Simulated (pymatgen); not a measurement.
# Two forms of Na₃CoF₆ told apart by their powder lines

Na₃CoF₆ is shown here in two structures: cubic Fm3̄m with a = 8.190 Å, and monoclinic P2₁/c with a = 5.369 Å, b = 5.608 Å, c = 9.355 Å and β = 124.6°; both cells were computed by DFT. Both patterns are computed, not measured: kinematic X-ray intensities for Cu Kα radiation (1.5418 Å) from 5° to 45°, with B factors of 0.6 to 0.9 Å² and neutral spherical atoms. Lines under 2 % of the strongest are left out.

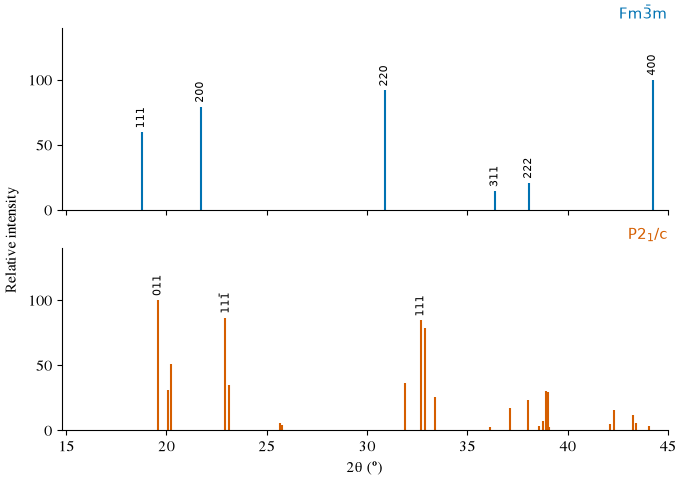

A line at 30.88° (92 %) points to Fm3̄m: P2₁/c has none within 0.6° of it. A line at 19.59° (100 %) points to P2₁/c: Fm3̄m has none within 0.6° of it. The Fm3̄m form takes 13.7 Å³ an atom, the P2₁/c form 11.6 Å³. The simulation doesn't tell which of the two is stable.

Run times and hardware (pymatgen, X-ray powder pattern, Na3CoF6): 2 runs, 3.1 to 4.6 s each, on 1 thread of Intel Xeon Platinum 8375C at 2.90GHz (Ice Lake), shared host.
